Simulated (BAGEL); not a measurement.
**H2S (SMILES S): HF/3-21G (density fitting with qzvpp-jkfit)**

What is the energy change on altering one bond length of H2S at HF/3-21G (density fitting with qzvpp-jkfit)? 

The calculation is run with BAGEL 1.2.2.

13 further runs of the same task are left out: 13 set aside as unsound or not needed.

**The experiment to reproduce.**

From NIST CCCBDB, for the gas: dipole moment 0.97 D.

How close the calculation comes is told below.

### 1 Starting point

H2S: 3 atoms, total charge 0, spin state singlet. SMILES: `S`. The shape is that of a PBE0-D4/def2-TZVP optimisation.

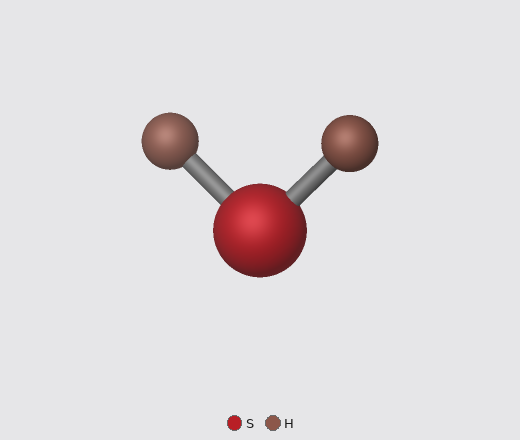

The structure, seen from a chosen angle (sulfur red, hydrogen brown).

### 2 A single-point energy at HF/3-21G (density fitting with qzvpp-jkfit)

calc.json reads:

```json
{ "bagel": [

{
  "title": "molecule",
  "basis": "3-21g",
  "df_basis": "qzvpp-jkfit",
  "angstrom": true,
  "geometry": [
    { "atom": "S", "xyz": [       0.495500,      -0.280600,       0.243900 ] },
    { "atom": "H", "xyz": [       0.097900,       0.997700,       0.162400 ] },
    { "atom": "H", "xyz": [      -0.593400,      -0.717100,      -0.406300 ] }
  ]
},

{
  "title": "hf"
},

{
  "title": "print",
  "file": "orbitals.molden",
  "orbitals": true
}

]}
```

On the command line:

```
$ BAGEL_NUM_THREADS=1 BAGEL calc.json > calc.out
```

The program printed:

```text
* using 1 threads per process

  ===============================================================
  ===============================================================

  *** Geometry ***

  { "atom" : "S", "xyz" : [      0.936359,     -0.530257,      0.460904 ] },
  { "atom" : "H", "xyz" : [      0.185004,      1.885380,      0.306892 ] },
  { "atom" : "H", "xyz" : [     -1.121363,     -1.355123,     -0.767796 ] },

  Number of auxiliary basis functions:      164

  Since a DF basis is specified, we compute 2- and 3-index integrals:
    o Being stored without compression. Storage requirement is 0.000 GB

  Number of basis functions:       17
  Number of electrons      :       18

    * METHOD: MOLECULE                             0.03

  *** RHF ***

  === Nuclear Repulsion ===
    12.8990794789

      * DIIS with orbital gradients will be used.

  === RHF iteration (3-21g) ===
      0       -396.68079784          0.02272832           0.00
      1       -396.70310453          0.00327335           0.00
      2       -396.70404121          0.00115053           0.00
      3       -396.70411726          0.00017486           0.00
      4       -396.70412137          0.00002950           0.00
      5       -396.70412147          0.00000336           0.00
      6       -396.70412147          0.00000049           0.00
      7       -396.70412147          0.00000006           0.00
      8       -396.70412147          0.00000001           0.00
    * SCF iteration converged.

    * Permanent dipole moment:
           (    0.569130,    -0.322339,     0.280138) a.u.

    * METHOD: HF                                   0.05

    * METHOD: PRINT                                0.00

  ===============================================================
```

Wall time 0.34 s (1 thread of Intel Xeon Platinum 8259CL at 2.50GHz (Skylake/Cascade Lake), shared host).

### 3 The distorted shape, same level

input.json reads:

```json
{ "bagel" : [

{
  "title" : "molecule",
  "basis" : "3-21g",
  "df_basis" : "qzvpp-jkfit",
  "angstrom" : "true",
  "geometry" : [
    { "atom" : "S", "xyz" : [       0.822132,      -0.149665,       0.438938 ] },
    { "atom" : "H", "xyz" : [       0.424532,       1.128635,       0.357438 ] },
    { "atom" : "H", "xyz" : [      -0.593400,      -0.717100,      -0.406300 ] }
  ]
},

{
  "title" : "hf"
},

{
  "title" : "print",
  "file" : "orbitals.molden",
  "orbitals" : "true"
}

]}
```

On the command line:

```
$ BAGEL_NUM_THREADS=1 BAGEL input.json > input.out
```

The program printed:

```text
* using 1 threads per process

  ===============================================================
  ===============================================================

  *** Geometry ***

  { "atom" : "S", "xyz" : [      1.553604,     -0.282826,      0.829473 ] },
  { "atom" : "H", "xyz" : [      0.802249,      2.132811,      0.675460 ] },
  { "atom" : "H", "xyz" : [     -1.121363,     -1.355123,     -0.767796 ] },

  Number of auxiliary basis functions:      164

  Since a DF basis is specified, we compute 2- and 3-index integrals:
    o Being stored without compression. Storage requirement is 0.000 GB

  Number of basis functions:       17
  Number of electrons      :       18

    * METHOD: MOLECULE                             0.03

  *** RHF ***

  === Nuclear Repulsion ===
    11.4049361818

      * DIIS with orbital gradients will be used.

  === RHF iteration (3-21g) ===
      0       -396.63946013          0.02367450           0.00
      1       -396.66393059          0.00501976           0.00
      2       -396.66591925          0.00169406           0.00
      3       -396.66608262          0.00025446           0.00
      4       -396.66609048          0.00004449           0.00
      5       -396.66609069          0.00000974           0.00
      6       -396.66609070          0.00000111           0.00
      7       -396.66609070          0.00000010           0.00
      8       -396.66609070          0.00000002           0.00
      9       -396.66609070          0.00000001           0.00
    * SCF iteration converged.

    * Permanent dipole moment:
           (    0.501352,    -0.360441,     0.238482) a.u.

    * METHOD: HF                                   0.05

    * METHOD: PRINT                                0.00

  ===============================================================
```

It took 0.38 s on 1 thread of Intel Xeon Platinum 8259CL at 2.50GHz (Skylake/Cascade Lake), shared host.

### 4 What came out

At HF/3-21G (density fitting with qzvpp-jkfit):

| quantity | value |
| --- | --- |
| first shape: total energy | -396.70412 Eh |
| first shape: dipole moment | 1.81 D |
| first shape: HOMO energy | -10.69 eV |
| first shape: LUMO energy | 4.90 eV |
| first shape: HOMO–LUMO gap | 15.58 eV |
| distorted shape: total energy | -396.66609 Eh |
| distorted shape: dipole moment | 1.68 D |
| distorted shape: HOMO energy | -10.69 eV |
| distorted shape: LUMO energy | 2.11 eV |
| distorted shape: HOMO–LUMO gap | 12.80 eV |
| energy change with the S1–H3 bond stretched from 1.341 to 1.744 Å | 1.035 eV |

**Reading.** With the S1–H3 bond stretched from 1.341 to 1.744 Å the energy rises by 1.03 eV (100 kJ/mol). The first shape isn't relaxed at this level, so the change isn't measured from a minimum. The measured dipole moment is 0.97 D (NIST CCCBDB); the computed value is 0.84 D (86 %) too high.
